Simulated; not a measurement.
**Band gap of SrTiO3 (Tausonite) from density functionals to GW**

Wanted: a ladder of band gaps for SrTiO3 (Tausonite), from density functionals to G0W0.

Method: density functionals, hybrids and G0W0, plane waves, PAW.

**Experimental background.**

- Gap 3.77 eV: direct gap (M0 critical point); spectroscopic ellipsometry, second-derivative fit; 300 K; bulk crystal (commercial single crystal) (“Optical probe of ferroelectric order in bulk and thin film perovskite titanates”, 2013, arxiv:1309.1245).

Report form: the programs' logs are mostly left out.

In doubt: masses and optical values from hybrid runs of this build are listed as unsure (step 11), which bears on the screening that GW takes from such a start.

**1. The starting structure**

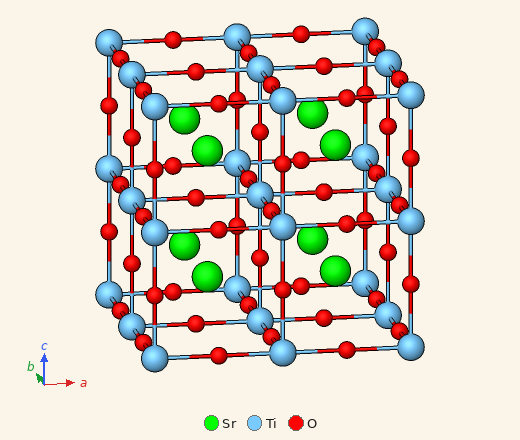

The starting structure, seen slightly off an axis (strontium green, titanium blue, oxygen red). 2×2×2 cells are drawn. Some periodic images of atoms are drawn too.

Structure file:

```cif
data_structure
_symmetry_space_group_name_H-M 'P 1'
_symmetry_Int_Tables_number 1
_cell_length_a 3.9053
_cell_length_b 3.9053
_cell_length_c 3.9053
_cell_angle_alpha 90.000
_cell_angle_beta 90.000
_cell_angle_gamma 90.000
_cell_volume 59.56
loop_
_atom_site_label
_atom_site_type_symbol
_atom_site_fract_x
_atom_site_fract_y
_atom_site_fract_z
_atom_site_occupancy
Sr1 Sr 0.50000 0.50000 0.50000 1
Ti2 Ti 0.00000 0.00000 0.00000 1
O3 O 0.50000 0.00000 0.00000 1
O4 O 0.00000 0.50000 0.00000 1
O5 O 0.00000 0.00000 0.50000 1
```

The cell and positions come from the Crystallography Open Database and are kept as given unless a step says otherwise. The default PAW set here is soft_2. Its files were made with PBE.

**2. LDA on the 6×6×6 mesh**

This step: DFT, LDA, plane waves, PAW.

input.yaml

```yaml
crystal:
  lattice:
    - [3.90528, 0.0, 0.0]
    - [0.0, 3.90528, 0.0]
    - [0.0, 0.0, 3.90528]
  atoms:
    - { symbol: Sr, position: [0.5, 0.5, 0.5] }
    - { symbol: Ti, position: [0.0, 0.0, 0.0] }
    - { symbol: O, position: [0.5, 0.0, 0.0] }
    - { symbol: O, position: [0.0, 0.5, 0.0] }
    - { symbol: O, position: [0.0, 0.0, 0.5] }
kpoints:
  mp_grid: { grid: [6, 6, 6] }
  band_path:
    path: [[0.0, 0.0, 0.0], [0.0, 0.5, 0.0], [0.5, 0.5, 0.0], [0.5, 0.5, 0.5]]
    npoints: 1
hamiltonian:
  xc: lda
scf:
  occupations: { method: fixed }
  n_extra_bands: 5
output:
  eigenvalues: true
  write_density: true
  write_potential: true
  elf: true
  volumetric_format: npy
```

Launch:

```console
> dft run input.yaml --threads 3 --pin off --max-ram 92160MiB --backend cuda --events-out ev --progress --plain --runs-dir out --devices 1 --max-vram 13GiB  # rebuilt from the run's record
```

It took 7.6 s on 1 × NVIDIA H100 80GB HBM3 (shared by 6 runs) with 3 threads of AMD EPYC 7R13 (Zen 3), shared host; peak memory 0.92 GiB.

This step gave:

* gap: 1.782 eV
* valence top at: R
* conduction bottom at: Γ
* least direct gap: 2.131 eV

Over mesh and listed points the gap is 1.782 eV, from k = (0.500, 0.500, 0.500) to k = Γ. The least direct gap found is 2.131 eV, at k = Γ.

**3. PBEsol on the 6×6×6 mesh**

This step: DFT, PBEsol, plane waves, PAW.

Changes to input.yaml since step 2:

```diff
@@ -17,3 +17,3 @@
 hamiltonian:
-  xc: lda
+  xc: pbesol
 scf:
@@ -23,5 +23 @@
   eigenvalues: true
-  write_density: true
-  write_potential: true
-  elf: true
-  volumetric_format: npy
```

It took 9.7 s on 1 × NVIDIA H100 80GB HBM3 (shared by 6 runs) with 3 threads; peak memory 0.92 GiB; 5 s of CPU time.

This step gave:

| Quantity | Value |
| --- | --- |
| gap | 1.831 eV |
| valence top at | R |
| conduction bottom at | Γ |
| least direct gap | 2.180 eV |

Over mesh and listed points the gap is 1.831 eV, from k = (0.500, 0.500, 0.500) to k = Γ. The least direct gap found is 2.180 eV, at k = Γ. PBEsol against LDA: 1.831 − 1.782 = +0.049 eV, with the same mesh, files and cutoff, and both edges at the same k points.

**4. PBE on the 6×6×6 mesh**

Levels along a band path and on the mesh show where this functional puts the band edges.

This step: DFT, PBE, plane waves, PAW.

Changes to input.yaml since step 3:

```diff
@@ -14,8 +14,10 @@
   band_path:
-    path: [[0.0, 0.0, 0.0], [0.0, 0.5, 0.0], [0.5, 0.5, 0.0], [0.5, 0.5, 0.5]]
-    npoints: 1
+    path:
+      - [[0.0, 0.0, 0.0], [0.0, 0.5, 0.0], [0.5, 0.5, 0.0], [0.0, 0.0, 0.0], [0.5, 0.5, 0.5], [0.0, 0.5, 0.0]]
+      - [[0.5, 0.5, 0.5], [0.5, 0.5, 0.0]]
+    npoints: 10
 hamiltonian:
-  xc: pbesol
+  xc: pbe
 scf:
-  occupations: { method: fixed }
+  occupations: { method: fermi_dirac, width: 0.02 }
   n_extra_bands: 5
@@ -23 +25,5 @@
   eigenvalues: true
+  write_density: true
+  write_potential: true
+  elf: true
+  volumetric_format: npy
```

It took 8.3 s on 1 × NVIDIA H100 80GB HBM3 (shared by 6 runs) with 3 threads; peak memory 0.95 GiB.

Numbers from this step:

```
gap                  : 1.886 eV
valence top at       : R
conduction bottom at : Γ
least direct gap     : 2.231 eV
```

Over mesh and path the gap is 1.886 eV, from k = (0.500, 0.500, 0.500) to k = Γ. The least direct gap found is 2.231 eV, at k = Γ. PBE against PBEsol: 1.886 − 1.831 = +0.055 eV, with the same mesh, files and cutoff, and both edges at the same k points.

**5. PBE+SOC on the 6×6×6 mesh**

This run has two-component orbitals with spin-orbit coupling.

This step: DFT, PBE with spin-orbit coupling, plane waves, PAW.

input.yaml, the sections that differ from step 4:

```yaml
kpoints:
  mp_grid: { grid: [6, 6, 6] }
  band_path:
    path: [[0.0, 0.0, 0.0], [0.0, 0.5, 0.0], [0.5, 0.5, 0.0], [0.5, 0.5, 0.5]]
    npoints: 1
scf:
  occupations: { method: fixed }
  n_extra_bands: 10
magnetization:
  noncollinear: true
  spin_orbit: true
output:
  eigenvalues: true
# crystal, hamiltonian: as in step 4
```

Wall time 10 s (1 × NVIDIA H100 80GB HBM3 (shared by 6 runs) with 3 threads); peak memory 1 GiB; 6.7 s of CPU time.

Numbers from this step:

```yaml
gap: 1.870 eV
valence_top_at: R
conduction_bottom_at: Γ
least_direct_gap: 2.201 eV
```

Over mesh and listed points the gap is 1.870 eV, from k = (0.500, 0.500, 0.500) to k = Γ. The least direct gap found is 2.201 eV, at k = Γ. PBE+SOC against PBE: 1.870 − 1.886 = −0.016 eV, with the same mesh, set of files (read in its fully relativistic form for the spin-orbit run) and cutoff, and both edges at the same k points. The spin-orbit run sees mesh and listed points alone, so its gap is an upper bound: the coupling can move an edge off these points, and the change over the zone, its sign included where it is small, is not known.

**6. r2SCAN on the 6×6×6 mesh**

r2SCAN is a meta-GGA: it depends on the kinetic-energy density as well as on the density and its gradient.

This step: DFT, r2SCAN, plane waves, PAW.

Changes to input.yaml since step 5:

```diff
@@ -17,10 +17,11 @@
 hamiltonian:
-  xc: pbe
+  xc: r2scan
 scf:
   occupations: { method: fixed }
-  n_extra_bands: 10
-magnetization:
-  noncollinear: true
-  spin_orbit: true
+  n_extra_bands: 5
 output:
   eigenvalues: true
+  write_density: true
+  write_potential: true
+  elf: true
+  volumetric_format: npy
```

Run time: 9.9 s. Hardware: 1 × NVIDIA H100 80GB HBM3 (shared by 6 runs) with 3 threads; peak memory 0.97 GiB; 4.3 s of CPU time.

This step gave:

```yaml
gap: 2.263 eV
valence_top_at: R
conduction_bottom_at: Γ
least_direct_gap: 2.629 eV
```

Over mesh and listed points the gap is 2.263 eV, from k = (0.500, 0.500, 0.500) to k = Γ. The least direct gap found is 2.629 eV, at k = Γ. r2SCAN against PBE: 2.263 − 1.886 = +0.377 eV. The runs also differ in plane-wave cutoff (420 eV and 500 eV), so how much of this comes from the functional alone is not known.

**7. HSE06 on the 4×4×4 mesh**

HSE06 mixes in a quarter of exact exchange at short range.

This step: DFT, HSE06, plane waves, PAW.

Changes to input.yaml since step 6:

```diff
@@ -12,3 +12,3 @@
 kpoints:
-  mp_grid: { grid: [6, 6, 6] }
+  mp_grid: { grid: [4, 4, 4] }
   band_path:
@@ -17,3 +17,3 @@
 hamiltonian:
-  xc: r2scan
+  xc: hse06
 scf:
```

Elapsed: 19 s, on 1 × NVIDIA H100 80GB HBM3 (shared by 6 runs) with 3 threads; peak memory 1.1 GiB.

This step gave:

* gap: 3.325 eV
* valence top at: R
* conduction bottom at: Γ
* least direct gap: 3.702 eV
* exact-exchange fraction: 0.25

Over mesh and listed points the gap is 3.325 eV, from k = (0.500, 0.500, 0.500) to k = Γ. The least direct gap found is 3.702 eV, at k = Γ. HSE06 against PBE: 3.325 − 1.886 = +1.439 eV. The runs also differ in mesh (6×6×6 and 4×4×4), so how much of this comes from the functional alone is not known.

**8. PBE0 on the 4×4×4 mesh**

PBE0 mixes in a quarter of exact exchange at all distances.

This step: DFT, PBE0, plane waves, PAW.

Changes to input.yaml since step 7:

```diff
@@ -17,3 +17,3 @@
 hamiltonian:
-  xc: hse06
+  xc: pbe0
 scf:
```

The job ended after 20 s (1 × NVIDIA H100 80GB HBM3 (shared by 6 runs) with 3 threads; peak memory 1.1 GiB).

Numbers from this step:

* gap: 4.071 eV
* valence top at: R
* conduction bottom at: Γ
* least direct gap: 4.434 eV
* exact-exchange fraction: 0.25

Over mesh and listed points the gap is 4.071 eV, from k = (0.500, 0.500, 0.500) to k = Γ. The least direct gap found is 4.434 eV, at k = Γ. PBE0 against HSE06: 4.071 − 3.325 = +0.746 eV, with the same mesh, files and cutoff, and both edges at the same k points.

**9. DDH-PBE0 on the 4×4×4 mesh**

The input asks for a share of exact exchange of one over the crystal's ε∞, which the program works out first.

This step: DFT, dielectric-dependent PBE0 (fraction 1/eps_inf of PBE), plane waves, PAW.

input.yaml, the sections that differ from step 8:

```yaml
crystal:
  lattice:
    - [3.90528, 0.0, 0.0]
    - [0.0, 3.90528, 0.0]
    - [0.0, 0.0, 3.90528]
  atoms:
    - { symbol: Sr, position: [0.5, 0.5, 0.5] }
    - { symbol: Ti, position: [0.0, 0.0, 0.0] }
    - { symbol: O, position: [0.5, 0.0, 0.0] }
    - { symbol: O, position: [0.0, 0.5, 0.0] }
    - { symbol: O, position: [0.0, 0.0, 0.5] }
  host: atoms
hamiltonian:
  xc:
    exchange: pbe
    correlation: pbe
    exx: { coeff: inverse_dielectric }
output:
  eigenvalues: true
# kpoints, scf: as in step 8
```

It took 24 s on 1 × NVIDIA H100 80GB HBM3 (shared by 6 runs) with 3 threads; peak memory 1.2 GiB.

This step gave:

```yaml
gap: 3.249 eV
valence_top_at: R
conduction_bottom_at: Γ
least_direct_gap: 3.606 eV
exact_exchange_fraction: 0.1604
```

Over mesh and listed points the gap is 3.249 eV, from k = (0.500, 0.500, 0.500) to k = Γ. The least direct gap found is 3.606 eV, at k = Γ. DDH-PBE0 against PBE0: 3.249 − 4.071 = −0.822 eV, with the same mesh, files and cutoff, and both edges at the same k points.

**10. G0W0@PBE, 4×4×4 mesh, 382 empty bands, screening to 200 eV**

G0W0 replaces the xc potential by a self-energy built once from the orbitals of the start. Levels are corrected in the window of bands that the input names, at points of the mesh.

This step: G0W0 on PBE, plane waves, PAW.

input.yaml

```yaml
crystal:
  lattice:
    - [3.90528, 0.0, 0.0]
    - [0.0, 3.90528, 0.0]
    - [0.0, 0.0, 3.90528]
  atoms:
    - { symbol: Sr, position: [0.5, 0.5, 0.5] }
    - { symbol: Ti, position: [0.0, 0.0, 0.0] }
    - { symbol: O, position: [0.5, 0.0, 0.0] }
    - { symbol: O, position: [0.0, 0.5, 0.0] }
    - { symbol: O, position: [0.0, 0.0, 0.5] }
kpoints:
  mp_grid: { grid: [4, 4, 4] }
hamiltonian:
  xc: pbe
scf:
  occupations: { method: fixed }
gw:
  n_empty_bands: 382
  ecut_chi: 200.0
  qp_bands: [v2, c2]
  qp_kpoints: band_edges
  screening: { model: contour_deformation }
```

Run time: 15 s. Hardware: 1 × NVIDIA H100 80GB HBM3 (shared by 6 runs) with 3 threads; peak memory 1.4 GiB.

Numbers from this step:

```
bands summed                                    : 402
RPA ε∞ on this mesh (eigenvalues)               : 6.524, 6.524, 6.524
plane waves in the screening matrix             : 389
G0W0 gap over the corrected points              : 3.442 eV
k of the valence top                            : -0.5, -0.5, -0.5
k of the conduction bottom                      : 0, 0, 0
starting gap on the mesh                        : 1.868 eV
Z at the valence top                            : 0.7140
Z at the conduction bottom                      : 0.7355
least direct G0W0 gap over the corrected points : 3.801 eV
```

Over 6 of 10 irreducible mesh points the G0W0 gap is 3.442 eV, from k = (-0.500, -0.500, -0.500) to k = Γ. The PBE gap of this run on the mesh is 1.868 eV. The two states that bound the G0W0 gap lie that far apart at the start, so the correction of the gap is 3.442 − 1.868 = +1.574 eV.

**11. G0W0@HSE06, 4×4×4 mesh, 177 empty bands, screening to 120 eV**

This step: G0W0 on HSE06, plane waves, PAW.

Changes to input.yaml since step 10:

```diff
@@ -14,3 +14,3 @@
 hamiltonian:
-  xc: pbe
+  xc: hse06
 scf:
@@ -18,4 +18,4 @@
 gw:
-  n_empty_bands: 382
-  ecut_chi: 200.0
+  n_empty_bands: 177
+  ecut_chi: 120
   qp_bands: [v2, c2]
```

Wall time 23 s (1 × NVIDIA H100 80GB HBM3 (shared by 6 runs) with 3 threads); peak memory 1.3 GiB; 24 s of CPU time.

This step gave:

```
bands summed                                    : 197
RPA ε∞ on this mesh (eigenvalues)               : 4.566, 4.566, 4.566
plane waves in the screening matrix             : 179
G0W0 gap over the corrected points              : 3.711 eV
k of the valence top                            : -0.5, -0.5, -0.5
k of the conduction bottom                      : 0, 0, 0
starting gap on the mesh                        : 3.325 eV
Z at the valence top                            : 0.7650
Z at the conduction bottom                      : 0.7809
least direct G0W0 gap over the corrected points : 4.102 eV
```

Over 6 of 10 irreducible mesh points the G0W0 gap is 3.711 eV, from k = (-0.500, -0.500, -0.500) to k = Γ. The HSE06 gap of this run on the mesh is 3.325 eV. The two states that bound the G0W0 gap lie that far apart at the start, so the correction of the gap is 3.711 − 3.325 = +0.386 eV. G0W0@HSE06 against G0W0@PBE with 197 bands (a further run, in the table below): 3.711 − 3.384 = +0.327 eV, with the same mesh, files and cutoffs, and both edges at the same k points.

**12. G0W0@PBEsol, 4×4×4 mesh, 177 empty bands, screening to 120 eV**

This step: G0W0 on PBEsol, plane waves, PAW.

Changes to input.yaml since step 11:

```diff
@@ -14,3 +14,3 @@
 hamiltonian:
-  xc: hse06
+  xc: pbesol
 scf:
```

It took 9.4 s on 1 × NVIDIA H100 80GB HBM3 (shared by 6 runs) with 3 threads; peak memory 1.1 GiB; 11 s of CPU time.

Numbers from this step:

```
bands summed                                    : 197
RPA ε∞ on this mesh (eigenvalues)               : 6.707, 6.707, 6.707
plane waves in the screening matrix             : 179
G0W0 gap over the corrected points              : 3.456 eV
k of the valence top                            : -0.5, -0.5, -0.5
k of the conduction bottom                      : 0, 0, 0
starting gap on the mesh                        : 1.813 eV
Z at the valence top                            : 0.7190
Z at the conduction bottom                      : 0.7398
least direct G0W0 gap over the corrected points : 3.803 eV
```

Over 6 of 10 irreducible mesh points the G0W0 gap is 3.456 eV, from k = (-0.500, -0.500, -0.500) to k = Γ. The PBEsol gap of this run on the mesh is 1.813 eV. The two states that bound the G0W0 gap lie that far apart at the start, so the correction of the gap is 3.456 − 1.813 = +1.643 eV. G0W0@PBEsol against G0W0@HSE06 with 197 bands: 3.456 − 3.711 = −0.255 eV, with the same mesh, files and cutoffs, and both edges at the same k points.

(Continued in part 2 of 2.)

[Paths, hosts, dates, memory and timing lines, banners, echoed tables and standing remarks are left out of the program output.]

[Logs are printed without paths, hosts, clocks, repeated set-up lines and the standing remarks that a program may print on its own settings, such as how far it seeks lower states.]

[Runs of the session that timed out or met a known fault of the program may be left out.]

[Cells called generated may have been cut or substituted from an entry of the Crystallography Open Database or the Materials Project.]

[Hosts, paths, dates, database ids (printed as entryN), source tags and the programs' standing remarks are cut or masked in the printed files.]

[Where an RPA ε∞ is given, it is that of the G0W0 mesh and is not shown converged in it. Names of k-points follow the symmetry that the program found, which can be lower than the space group named. Band edges on a path are those of the sampled points; other points can move an edge, and change direct to indirect where valleys lie close.]

[Hybrid gaps are those of their k-mesh and are not shown converged in it.]
